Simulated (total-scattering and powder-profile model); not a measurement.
# Pair distribution function of CoBiO₃

CoBiO₃, tetragonal, space group P4mm (No. 99), a = 3.724 Å and c = 4.021 Å (computed by DFT). The reduced pair distribution function G(r) below was computed from this structure for X-rays, with data up to Q = 18 Å⁻¹.

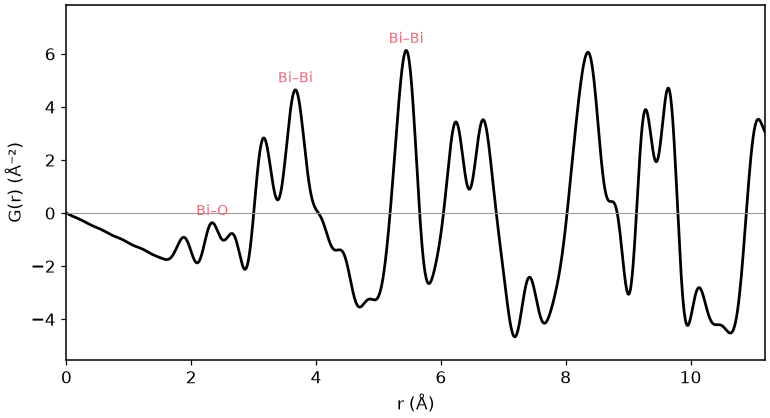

Co–O pairs make the first peak, at 1.88 Å. In the structure Co has five O neighbours at 1.85 to 1.89 Å. Co–O pairs at 2.17 Å lie under the same peak or beside it. Next come Bi–O pairs at 2.35 Å. Below the first distance there are no pairs, so G(r) falls along −4πρ₀r, here with ρ₀ = 0.090 atoms/Å³; the ripples on that line and between the peaks come from the cut at Q = 18 Å⁻¹. With X-rays a pair counts by the product of its electrons: Bi–Bi weighs 108 times as much as O–O.

| pair | distance (Å) | neighbours per first atom |
| --- | --- | --- |
| Co–O | 1.85 to 1.89 | 5 |
| Co–O | 2.17 | 1 |
| Bi–O | 2.35 | 4 |
| O–O | 2.64 | 5.3 |
| Bi–O | 2.67 | 4 |
| O–O | 2.84 | 2.7 |
| Co–Bi | 3.15 | 4 |
